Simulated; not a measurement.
## LiF (Fm-3m): Ag_Li, q = +1

Aim: the structure, spin and electronic states of Ag_Li in LiF (Fm-3m) with charge +1. The model is a cell of 54 host atoms with 1 Li taken out and 1 Ag put in.

Main program and level: unnamed code; plane-wave PAW DFT, PBEsol; relaxation and single points of a defect supercell at fixed charge in a uniform background.

**1. Starting point**

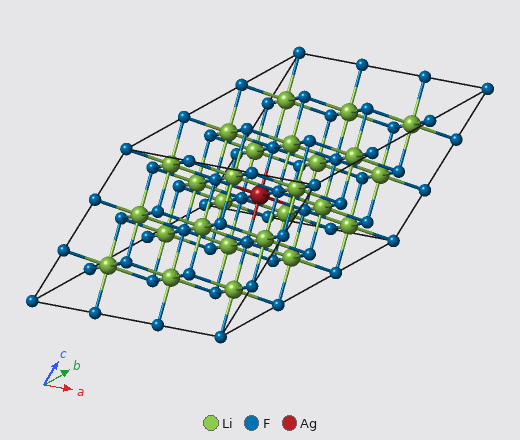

The cell as given, from a free direction (lithium green, fluorine blue, silver red). Bonds to atoms that aren't drawn are left out. Some periodic images of atoms are drawn too.

The cell holds 54 atoms: 26 Li, 27 F and 1 Ag. Its edges and angles: a = 8.499 Å, b = 8.499 Å, c = 8.499 Å, α = 60.0°, β = 60.0°, γ = 60.0°. It derives from LiF (space group Fm-3m). Nearest the centre at fractional (0.667, 0.667, 0.333): Ag51 at 0.00 Å, F28 at 2.00 Å, F34 at 2.00 Å, F32 at 2.00 Å, F44 at 2.00 Å, F46 at 2.00 Å, F50 at 2.00 Å, Li13 at 2.83 Å. The cell carries charge +1.

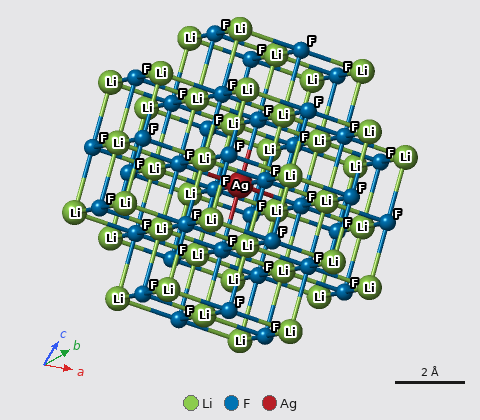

The atoms within 5 Å of the centre.

Known beforehand: the electronic dielectric constant, 2.09, and the static one, 9.46, from a response run on this crystal (DFPT, PBEsol) at that run's own cell.

The cell's shortest repeat is 8.5 Å.

Spin is on, and the cell's moment is fixed at 1 μB.

**2. Geometry, PBEsol**

Random displacements of about 0.05 Å break the site symmetry at the start, so that the relaxation can reach a distorted minimum if there is one. Forces are taken at one point at (¼, ¼, ¼). The cell holds 1 electron fewer than the neutral one, with a uniform background that keeps it neutral on the whole. The electron count is odd, so at least one spin is unpaired; this run locks the moment at 1 μB.

File qp1_M1.relax/input.yaml:

```yaml
crystal:
  lattice:
    - [0.0, 6.00988155, 6.00988155]
    - [6.00988155, 0.0, 6.00988155]
    - [6.00988155, 6.00988155, 0.0]
  atoms:
    - { symbol: Li, position: [0.0, 0.0, 0.0] }
    - { symbol: F, position: [0.16666667, 0.16666667, 0.16666667] }
    - { symbol: Li, position: [0.0, 0.0, 0.33333333] }
    - { symbol: F, position: [0.16666667, 0.16666667, 0.5] }
    - { symbol: Li, position: [0.0, 0.0, 0.66666667] }
    - { symbol: F, position: [0.16666667, 0.16666667, 0.83333333] }
    - { symbol: Li, position: [0.0, 0.33333333, 0.0] }
    - { symbol: F, position: [0.16666667, 0.5, 0.16666667] }
    - { symbol: Li, position: [0.0, 0.33333333, 0.33333333] }
    - { symbol: F, position: [0.16666667, 0.5, 0.5] }
    - { symbol: Li, position: [0.0, 0.33333333, 0.66666667] }
    - { symbol: F, position: [0.16666667, 0.5, 0.83333333] }
    - { symbol: Li, position: [0.0, 0.66666667, 0.0] }
    - { symbol: F, position: [0.16666667, 0.83333333, 0.16666667] }
    - { symbol: Li, position: [0.0, 0.66666667, 0.33333333] }
    - { symbol: F, position: [0.16666667, 0.83333333, 0.5] }
    - { symbol: Li, position: [0.0, 0.66666667, 0.66666667] }
    - { symbol: F, position: [0.16666667, 0.83333333, 0.83333333] }
    - { symbol: Li, position: [0.33333333, 0.0, 0.0] }
    - { symbol: F, position: [0.5, 0.16666667, 0.16666667] }
    - { symbol: Li, position: [0.33333333, 0.0, 0.33333333] }
    - { symbol: F, position: [0.5, 0.16666667, 0.5] }
    - { symbol: Li, position: [0.33333333, 0.0, 0.66666667] }
    - { symbol: F, position: [0.5, 0.16666667, 0.83333333] }
    - { symbol: Li, position: [0.33333333, 0.33333333, 0.0] }
    - { symbol: F, position: [0.5, 0.5, 0.16666667] }
    - { symbol: Li, position: [0.33333333, 0.33333333, 0.33333333] }
    - { symbol: F, position: [0.5, 0.5, 0.5] }
    - { symbol: Li, position: [0.33333333, 0.33333333, 0.66666667] }
    - { symbol: F, position: [0.5, 0.5, 0.83333333] }
    - { symbol: Li, position: [0.33333333, 0.66666667, 0.0] }
    - { symbol: F, position: [0.5, 0.83333333, 0.16666667] }
    - { symbol: Li, position: [0.33333333, 0.66666667, 0.33333333] }
    - { symbol: F, position: [0.5, 0.83333333, 0.5] }
    - { symbol: Li, position: [0.33333333, 0.66666667, 0.66666667] }
    - { symbol: F, position: [0.5, 0.83333333, 0.83333333] }
    - { symbol: Li, position: [0.66666667, 0.0, 0.0] }
    - { symbol: F, position: [0.83333333, 0.16666667, 0.16666667] }
    - { symbol: Li, position: [0.66666667, 0.0, 0.33333333] }
    - { symbol: F, position: [0.83333333, 0.16666667, 0.5] }
    - { symbol: Li, position: [0.66666667, 0.0, 0.66666667] }
    - { symbol: F, position: [0.83333333, 0.16666667, 0.83333333] }
    - { symbol: Li, position: [0.66666667, 0.33333333, 0.0] }
    - { symbol: F, position: [0.83333333, 0.5, 0.16666667] }
    - { symbol: Li, position: [0.66666667, 0.33333333, 0.33333333] }
    - { symbol: F, position: [0.83333333, 0.5, 0.5] }
    - { symbol: Li, position: [0.66666667, 0.33333333, 0.66666667] }
    - { symbol: F, position: [0.83333333, 0.5, 0.83333333] }
    - { symbol: Li, position: [0.66666667, 0.66666667, 0.0] }
    - { symbol: F, position: [0.83333333, 0.83333333, 0.16666667] }
    - { symbol: Ag, position: [0.66666667, 0.66666667, 0.33333333] }
    - { symbol: F, position: [0.83333333, 0.83333333, 0.5] }
    - { symbol: Li, position: [0.66666667, 0.66666667, 0.66666667] }
    - { symbol: F, position: [0.83333333, 0.83333333, 0.83333333] }
  host:
    repeats: [3, 3, 3]
    atoms:
      - { symbol: Li, position: [0.0, 0.0, 0.0] }
      - { symbol: F, position: [0.5, 0.5, 0.5] }
total_charge: 1
basis:
  ecutwfc: 420
  xc_grid: 2
hamiltonian:
  xc: pbesol
  pseudopotentials: { kind: paw, paw: { folder: soft_1 }, xc_functional: pbe }
kpoints:
  mp_grid: { grid: [1, 1, 1], shift: [0.25, 0.25, 0.25] }
magnetization:
  spin_polarized: true
  initial_magnetization: 1
  spin_locking: { lock_magnetization: hard }
scf:
  occupations: { method: fixed }
  max_iter: 100
output:
  forces: true
  charged_corrections:
    epsilon: 2.09
    static_epsilon: 9.46
    defect_position: [0.666667, 0.666667, 0.333333]
relax:
  f_tol: 0.02
  max_steps: 80
  random_displacement: { amplitude: 0.05, seed: 1379 }
checkpoint:
  write: "../qp1_M1.relax.run"
  compress: false
  write_wavefunctions: true
  write_every: 100000
```

Started as:

```
> dft run input.yaml --threads 4 --pin off --max-ram 7536MiB --backend cpu --events-out ev --progress --plain --runs-dir out
```

Numbers of over 12 decimals in the logs are rounded to 6 here.

Output:

```text
[... repeated set-up lines and file paths are left out, and long positions are rounded to six places ...]
Engine: dft, aarch64-unknown-linux-gnu
Pseudopotentials: kind: paw
Pseudopotential: Li, paw, valence charge 3, recommended cutoff 420 eV (normal), soft_1/Li.paw
Pseudopotential: F, paw, valence charge 7, recommended cutoff 420 eV (normal), soft_1/F.paw
Pseudopotential: Ag, paw, valence charge 19, recommended cutoff 420 eV (normal), soft_1/Ag.paw
Functional definition: PBEsol
  exchange = pbesol_x
  correlation = pbesol_c
Crystal: 54 atoms, lattice volume = 434.138 Å³
Basis set: ecut = 420 eV, 8441 PW (Γ), exchange–correlation on 120×120×120 points (8 copies of the dense FFT grid, shifted against one another)
Bands: 197, of which v1, the nominal top of the filled ones, is band 143 counted from 1 (142 counted from 0)
Symmetry: 1 space group operations
k-points: 1
Non-local potential: Li, projectors of the file, l = 0: 3, l = 1: 2, l = 2: 1
Non-local potential: F, projectors of the file, l = 0: 2, l = 1: 2, l = 2: 1
Non-local potential: Ag, projectors of the file, l = 0: 3, l = 1: 2, l = 2: 2, l = 3: 1
PAW form: soft (Blöchl's): semilocal exchange-correlation on the pseudo side does not see the compensation charge
PAW frozen core: F, regenerated for the run's functional, and the local potential with it (the file was generated under x = pbe(κ = 0.804, μ = 0.219515), c = pbe(β = 0.066725))
PAW frozen core: Ag, regenerated for the run's functional, and the local potential with it (the file was generated under x = pbe(κ = 0.804, μ = 0.219515), c = pbe(β = 0.066725))
PAW one-centre angular grid: Li, 110 points (default); XC on 64 Gauss nodes
PAW one-centre angular grid: F, 110 points (default); XC on 64 Gauss nodes
PAW one-centre angular grid: Ag, 590 points (default); XC on 64 Gauss nodes
Initial density: superposition of atomic densities (chi_scale 0.1, normalization cell, long waves kept (reshape's long-wave potential 0.72 eV rms))
Starting moments: Σ|m| = 1 μB on 54 of 54 sites
Initial wavefunctions: pseudopotential atomic-orbital guess
Functional: x = pbesol(κ = 0.804, μ = 0.123457), c = pbesol(β = 0.046)
SCF iter   1: F=—  HF=-34506.807087 eV  |F-HF|=—  |Δ(HF+E_count)|=         —  Δρ=6.38e-2 (↑5.53e-2 ↓6.38e-2)  dr2=6.24e1  dr2_m=6.46e-1  M=1.000 μB ∫|m|=1.038 μB  β_m=0.30  ethr=3.10e-3  ⟨swp⟩=5.0  Hψ=1358  notcnv=0  defer=94
preconditioner: auto → Resta (q_TF=auto, 2.543 Å⁻¹)  ε∞=2.9  [insulator: Δε(μ)=0.100 eV  Ē_g=19.641 eV  n_scr=112 (ndim 8)  ℏωp=26.7 eV  f_vac=0.000  ε∞_Penn≈2.9]
spin=Collinear: Resta preconditioning applied to the charge; magnetization (m = ρ↑ − ρ↓) channel mixes plain (no charge-response kernel on spin).
SCF iter   2: F=—  HF=-34493.132762 eV  |F-HF|=—  |Δ(HF+E_count)|=    1.37e1  Δρ=3.28e-2 (↑3.04e-2 ↓3.28e-2)  dr2=1.67e1  dr2_m=2.13e-1  M=1.000 μB ∫|m|=1.046 μB  β_m=0.41  ethr=3.10e-3  ⟨swp⟩=3.0  Hψ=714  notcnv=0  defer=102
SCF iter   3: F=—  HF=-34492.094793 eV  |F-HF|=—  |Δ(HF+E_count)|=    1.04e0  Δρ=2.59e-2 (↑1.42e-2 ↓2.59e-2)  dr2=2.98e0  dr2_m=5.16e-1  M=1.000 μB ∫|m|=1.097 μB  β_m=0.41  ethr=3.10e-3  ⟨swp⟩=3.0  Hψ=711  notcnv=0  defer=102
SCF iter   4: F=—  HF=-34492.200733 eV  |F-HF|=—  |Δ(HF+E_count)|=   1.06e-1  Δρ=1.85e-2 (↑8.64e-3 ↓1.85e-2)  dr2=1.19e0  dr2_m=3.17e-1  M=1.000 μB ∫|m|=1.089 μB  β_m=0.48  ethr=1.04e-3  ⟨swp⟩=2.0  Hψ=697  notcnv=0  defer=105
SCF iter   5: F=—  HF=-34492.292590 eV  |F-HF|=—  |Δ(HF+E_count)|=   9.19e-2  Δρ=1.38e-2 (↑5.58e-3 ↓1.38e-2)  dr2=6.49e-1  dr2_m=1.74e-1  M=1.000 μB ∫|m|=1.085 μB  β_m=0.50  ethr=4.18e-4  ⟨swp⟩=2.0  Hψ=698  notcnv=0  defer=105
SCF iter   6: F=—  HF=-34492.498678 eV  |F-HF|=—  |Δ(HF+E_count)|=   2.06e-1  Δρ=1.89e-2 (↑3.33e-3 ↓1.89e-2)  dr2=9.42e-1  dr2_m=3.14e-1  M=1.000 μB ∫|m|=1.072 μB  β_m=0.35  ethr=2.28e-4  ⟨swp⟩=2.5  Hψ=589  notcnv=0  defer=105
SCF iter   7: F=—  HF=-34492.407505 eV  |F-HF|=—  |Δ(HF+E_count)|=   9.12e-2  Δρ=1.38e-2 (↑1.31e-3 ↓1.38e-2)  dr2=4.23e-1  dr2_m=1.83e-1  M=1.000 μB ∫|m|=1.070 μB  β_m=0.68  ethr=2.28e-4  ⟨swp⟩=2.0  Hψ=554  notcnv=0  defer=105
SCF iter   8: F=—  HF=-34492.383113 eV  |F-HF|=—  |Δ(HF+E_count)|=   2.44e-2  Δρ=1.01e-2 (↑9.39e-4 ↓1.01e-2)  dr2=1.84e-1  dr2_m=1.05e-1  M=1.000 μB ∫|m|=1.067 μB  β_m=0.51  ethr=1.49e-4  ⟨swp⟩=2.5  Hψ=448  notcnv=0  defer=105
SCF iter   9: F=—  HF=-34492.379447 eV  |F-HF|=—  |Δ(HF+E_count)|=   3.67e-3  Δρ=1.03e-2 (↑3.80e-4 ↓1.03e-2)  dr2=2.04e-1  dr2_m=1.06e-1  M=1.000 μB ∫|m|=1.069 μB  β_m=0.75  ethr=6.46e-5  ⟨swp⟩=1.0  Hψ=301  notcnv=0  defer=93
SCF iter  10: F=—  HF=-34492.384676 eV  |F-HF|=—  |Δ(HF+E_count)|=   5.23e-3  Δρ=1.21e-2 (↑2.94e-4 ↓1.21e-2)  dr2=2.97e-1  dr2_m=1.45e-1  M=1.000 μB ∫|m|=1.069 μB  β_m=0.54  ethr=6.46e-5  ⟨swp⟩=2.0  Hψ=446  notcnv=0  defer=95
SCF iter  11: F=—  HF=-34492.376105 eV  |F-HF|=—  |Δ(HF+E_count)|=   8.57e-3  Δρ=9.15e-3 (↑7.80e-5 ↓9.15e-3)  dr2=1.71e-1  dr2_m=8.34e-2  M=1.000 μB ∫|m|=1.069 μB  β_m=0.77  ethr=6.46e-5  ⟨swp⟩=1.0  Hψ=354  notcnv=0  defer=93
SCF iter  12: F=—  HF=-34492.375877 eV  |F-HF|=—  |Δ(HF+E_count)|=   2.28e-4  Δρ=1.20e-2 (↑1.19e-4 ↓1.20e-2)  dr2=2.89e-1  dr2_m=1.45e-1  M=1.000 μB ∫|m|=1.064 μB  β_m=0.51  ethr=5.99e-5  ⟨swp⟩=1.0  Hψ=357  notcnv=0  defer=93
SCF iter  13: F=—  HF=-34492.375658 eV  |F-HF|=—  |Δ(HF+E_count)|=   2.19e-4  Δρ=1.02e-2 (↑5.30e-5 ↓1.02e-2)  dr2=2.11e-1  dr2_m=1.03e-1  M=1.000 μB ∫|m|=1.068 μB  β_m=0.32  ethr=5.99e-5  ⟨swp⟩=1.5  Hψ=302  notcnv=0  defer=93
SCF iter  14: F=—  HF=-34492.373139 eV  |F-HF|=—  |Δ(HF+E_count)|=   2.52e-3  Δρ=7.03e-3 (↑3.40e-5 ↓7.03e-3)  dr2=9.99e-2  dr2_m=4.90e-2  M=1.000 μB ∫|m|=1.062 μB  β_m=0.27  ethr=5.99e-5  ⟨swp⟩=1.0  Hψ=301  notcnv=0  defer=93
SCF iter  15: F=—  HF=-34492.372040 eV  |F-HF|=—  |Δ(HF+E_count)|=   1.10e-3  Δρ=3.68e-3 (↑1.96e-5 ↓3.68e-3)  dr2=2.73e-2  dr2_m=1.34e-2  M=1.000 μB ∫|m|=1.059 μB  β_m=0.52  ethr=3.51e-5  ⟨swp⟩=1.0  Hψ=301  notcnv=0  defer=93
SCF iter  16: F=—  HF=-34492.371813 eV  |F-HF|=—  |Δ(HF+E_count)|=   2.26e-4  Δρ=2.62e-3 (↑1.64e-5 ↓2.62e-3)  dr2=1.41e-2  dr2_m=6.85e-3  M=1.000 μB ∫|m|=1.058 μB  β_m=0.76  ethr=9.57e-6  ⟨swp⟩=1.0  Hψ=301  notcnv=0  defer=93
SCF iter  17: F=—  HF=-34492.371950 eV  |F-HF|=—  |Δ(HF+E_count)|=   1.37e-4  Δρ=4.50e-3 (↑2.39e-5 ↓4.50e-3)  dr2=4.15e-2  dr2_m=2.01e-2  M=1.000 μB ∫|m|=1.057 μB  β_m=0.88  ethr=4.95e-6  ⟨swp⟩=1.0  Hψ=301  notcnv=0  defer=93  recentre
SCF iter  18: F=—  HF=-34492.371736 eV  |F-HF|=—  |Δ(HF+E_count)|=   2.14e-4  Δρ=6.38e-4 (↑1.71e-5 ↓6.38e-4)  dr2=8.28e-4  dr2_m=4.03e-4  M=1.000 μB ∫|m|=1.057 μB  β_m=0.55  ethr=4.95e-6  ⟨swp⟩=1.0  Hψ=301  notcnv=0  defer=93
[...]
relax step   3: F+E_penalty+E_count = -34494.08769674 eV  Δ(F+E_penalty+E_count) = -1.860e-1 eV  max|allowed force component| = 1.637e0 eV/Å  Δτ_max = 0.2000 Å  (7 SCF iters, dr2 threshold 5.07e-5 eV, accepted)
relax step   4: F+E_penalty+E_count = -34494.36215803 eV  Δ(F+E_penalty+E_count) = -2.745e-1 eV  max|allowed force component| = 2.378e-1 eV/Å  Δτ_max = 0.1112 Å  (7 SCF iters, dr2 threshold 1.00e-4 eV, accepted)
relax step   5: F+E_penalty+E_count = -34494.37597063 eV  Δ(F+E_penalty+E_count) = -1.381e-2 eV  max|allowed force component| = 1.566e-1 eV/Å  Δτ_max = 0.0847 Å  (9 SCF iters, dr2 threshold 3.54e-6 eV, accepted)
relax step   6: F+E_penalty+E_count = -34494.38039505 eV  Δ(F+E_penalty+E_count) = -4.424e-3 eV  max|allowed force component| = 8.182e-2 eV/Å  Δτ_max = 0.0436 Å  (8 SCF iters, dr2 threshold 1.53e-6 eV, accepted)
relax step   7: F+E_penalty+E_count = -34494.38477930 eV  Δ(F+E_penalty+E_count) = -4.384e-3 eV  max|allowed force component| = 2.878e-2 eV/Å  Δτ_max = 0.0493 Å  (9 SCF iters, dr2 threshold 1.83e-6 eV, accepted)
relax step   8: F+E_penalty+E_count = -34494.38412167 eV  Δ(F+E_penalty+E_count) = +6.576e-4 eV  max|allowed force component| = 4.840e-2 eV/Å  Δτ_max = 0.0153 Å  (7 SCF iters, rejected (line search))
SCF iter   1: F=—  HF=-34494.384191 eV  |F-HF|=—  |Δ(HF+E_count)|=         —  Δρ=4.00e-4 (↑3.33e-4 ↓4.00e-4)  dr2=5.38e-4  dr2_m=4.88e-5  M=1.000 μB ∫|m|=1.098 μB  β_m=0.30  ethr=1.07e-5  ⟨swp⟩=4.5  Hψ=674  notcnv=0  defer=105
SCF iter   2: F=—  HF=-34494.384306 eV  |F-HF|=—  |Δ(HF+E_count)|=   1.15e-4  Δρ=2.62e-4 (↑2.36e-4 ↓2.62e-4)  dr2=2.56e-4  dr2_m=1.41e-5  M=1.000 μB ∫|m|=1.098 μB  β_m=0.55  ethr=1.89e-7  ⟨swp⟩=1.0  Hψ=410  notcnv=0  defer=105
SCF iter   3: F=—  HF=-34494.384463 eV  |F-HF|=—  |Δ(HF+E_count)|=   1.57e-4  Δρ=1.15e-4 (↑6.21e-5 ↓1.15e-4)  dr2=6.24e-5  dr2_m=7.21e-6  M=1.000 μB ∫|m|=1.098 μB  β_m=0.50  ethr=8.99e-8  ⟨swp⟩=3.0  Hψ=620  notcnv=0  defer=94
SCF iter   4: F=—  HF=-34494.385043 eV  |F-HF|=—  |Δ(HF+E_count)|=   5.80e-4  Δρ=2.20e-5 (↑1.43e-5 ↓2.20e-5)  dr2=2.45e-6  dr2_m=2.30e-7  M=1.000 μB ∫|m|=1.098 μB  β_m=0.62  ethr=2.19e-8  ⟨swp⟩=2.0  Hψ=552  notcnv=0  defer=94
SCF iter   5: F=—  HF=-34494.385043 eV  |F-HF|=—  |Δ(HF+E_count)|=   3.41e-7  Δρ=6.55e-6 (↑6.42e-6 ↓6.55e-6)  dr2=3.72e-7  dr2_m=1.63e-9  M=1.000 μB ∫|m|=1.098 μB  β_m=0.63  ethr=8.60e-10  ⟨swp⟩=2.0  Hψ=547  notcnv=0  defer=94
SCF iter   6: F=-34494.385044 eV  HF=-34494.385044 eV  |F-HF|=4.47e-9  |Δ(HF+E_count)|=   7.72e-8  Δρ=2.08e-6 (↑1.60e-6 ↓2.08e-6)  dr2=3.58e-8  dr2_m=1.23e-9  M=1.000 μB ∫|m|=1.098 μB  ethr=3.51e-11  ⟨swp⟩=3.0  Hψ=963  notcnv=0
SCF 9 converged in 6 iterations: F = -34494.385044 eV  dr2 = 3.58e-8
relax step   9: F+E_penalty+E_count = -34494.38504355 eV  Δ(F+E_penalty+E_count) = -2.642e-4 eV  max|allowed force component| = 9.285e-3 eV/Å  Δτ_max = 0.0076 Å  (6 SCF iters, accepted)
NSCF: frozen V_eff on 1 k-points
the band table was solved once a step of the walk had ended and its energy, with any forces and stress, was formed, with the checks that follow a solve (1862 applications of the Hamiltonian). They found nothing against the state; [...]
SCF converged after 6 iterations
Stability checked in part: among states of this total moment the steps that led to this state did not find it unstable. No probe was made; neither looks for a lower state of another moment (fixed_total_moment; see scf.lower_state_search)
Magnetization: 1.0000 μB (143.0000 up, 142.0000 down)
Absolute magnetization: 1.0864 μB (∫|ρ↑−ρ↓|, with the PAW one-centre terms)
Spin contamination: 0.0008 ħ² per cell (⟨S²⟩ above its minimum at these occupations)
Per-site moments (μB) at R_I (Å): [(-4.1152106418002064e-5, 0.756106), (0.00433408, 0.796085), (-1.3391847865688382e-5, 0.824508), [... 51 left out ...]
Free energy (F): -34494.385044 eV
Harris-Foulkes:  -34494.385044 eV  (|F-HF|=4.47e-9)
Internal energy: -34494.385044 eV  (E = F + TS)
E sigma→0 (E₀):  -34494.385044 eV
Fermi energy:    3.418543 (↑ 3.193306, ↓ 3.418543) eV
--- Per-component energies (eV) ---
  E_band       = -3367.187860
  E_kinetic    = 6266.830766
  E_local      = -20556.852139  (includes V_loc(G=0)·N_el)
  E_nonlocal   = 1895.862617
  E_hartree    = 7546.244375
  E_xc         = -2458.246064
  E_vxc        = -3172.325152  (∫ρ·V_xc dr)
  E_paw        = -9828.180494  (= ΣΔE_a)
  E_vpaw       = -2893.220053  (= ΣTr[D̂ρ^β])
  E_aug_tail   = 0.026444  (compensation charges beyond the density's cutoff)
  E_ewald      = -17361.539242
  E_core_change = 1.468692  (= ΣΔE_core)
  E_smearing   = -0.000000  (= −TS)
  E_closure    = 0.000000  (closes the sum)
  E_deformation_potential = 16.285679  (in the stress; not in F)
  Σ components = -34494.385044   (vs F -34494.385044, Δ=0.00e0)
--- Forces (eV/Å), atoms counted from 1 ---
  atom   1  Li    -0.00077684    -0.00016306    -0.00272256
  atom   2  F      0.00044418     0.00068811     0.00028071
  [... 25 atoms left out ...]
  atom  28  F     -0.00066600    -0.00206461    -0.00873547
  [... 3 atoms left out ...]
  atom  32  F     -0.00040373    -0.00558050    -0.00009999
  [... 1 atom left out ...]
  atom  34  F      0.00819157    -0.00013066     0.00006176
  atom  35  Li    -0.00251555    -0.00028635    -0.00007247
  [... 8 atoms left out ...]
  atom  44  F     -0.00795120     0.00012284    -0.00032064
  [... 1 atom left out ...]
  atom  46  F      0.00047114     0.00598381     0.00060469
  atom  47  Li    -0.00024799    -0.00296993     0.00038959
  [... 2 atoms left out ...]
  atom  50  F      0.00089509     0.00067336     0.00928530
  atom  51  Ag     0.00027415    -0.00058276    -0.00062985
  [... 1 atom left out ...]
  atom  53  Li    -0.00215670    -0.00247552    -0.00000514
  [... 1 atom left out ...]
  max |Σ_I F_I| component: 2.66e-5 eV/Å
--- Charged-cell corrections in eV (Makov–Payne, q = +1.000 e, ε = 9.460) ---
  F (periodic)     = -34494.385044  (uncorrected; the corrections below are reported, never added to it)
  E_corr1          = +0.290309  (monopole, q²α_M/2εL)
  F Makov-Payne    = -34494.094734  (F + E_corr1; no measured alignment; for a localised charge, not one spread in a band: unchecked)
  no potential alignment in this run, which stands beside a crystal: run the host's input off dft write-host-input, and read the two finished runs by dft place-levels (neither reads a slab, a wire or a sheet, whose cell leaves a vacuum)
--- Band table (eV) ---
  k-point 0 ↑: bands = ["-87.4200", "-51.2597", "-51.2437", "-50.3188", [... 189 left out ...] "19.1585", "19.1619", "19.2561", "19.2565"]
  k-point 0 ↓: bands = ["-86.9106", "-50.5903", "-50.5827", "-50.1227", [... 189 left out ...] "19.1599", "19.1729", "19.2554", "19.2744"]
--- Relaxed structure (9 steps of the walk, 8 accepted, 0 SCFs on fresh bases) ---
  F+E_penalty+E_count = -34494.38504355 eV   max|allowed force component| = 9.285e-3 eV/Å
  atoms:
    - { symbol: Li, position: [0.007208, 0.007403, -0.007421] }
    - { symbol: F, position: [0.166755, 0.167042, 0.166528] }
    [... 25 atoms left out ...]
    - { symbol: F, position: [0.478889, 0.478933, 0.520401] }
    [... 3 atoms left out ...]
    - { symbol: F, position: [0.492708, 0.840624, 0.159931] }
    [... 1 atom left out ...]
    - { symbol: F, position: [0.493297, 0.840750, 0.505918] }
    - { symbol: Li, position: [0.321736, 0.660557, 0.677884] }
    [... 8 atoms left out ...]
    - { symbol: F, position: [0.840330, 0.493085, 0.160083] }
    [... 1 atom left out ...]
    - { symbol: F, position: [0.840890, 0.493185, 0.506099] }
    - { symbol: Li, position: [0.660537, 0.321829, 0.677892] }
    [... 2 atoms left out ...]
    - { symbol: F, position: [0.854762, 0.854855, 0.145660] }
    - { symbol: Ag, position: [0.666816, 0.666913, 0.333001] }
    [... 1 atom left out ...]
    - { symbol: Li, position: [0.667001, 0.666915, 0.678497] }
    [... 1 atom left out ...]
```

Run time: 89 s. Hardware: 4 threads of Arm Neoverse V1, shared host; peak memory 1.3 GiB.

(Continued in part 2 of 2.)

[Logs are printed without paths, hosts, clocks, repeated set-up lines and the standing remarks that a program may print on its own settings, such as how far it seeks lower states.]

[Hosts, paths, dates, database ids (printed as entryN), source tags and the programs' standing remarks are cut or masked in the printed files.]

[A defect's name tells the site on which it was built; relaxed atoms can leave that site.]

[For some hosts the program warned that the k-mesh of the response run may be too coarse for force constants and the static dielectric constant; such warnings are not shown here.]
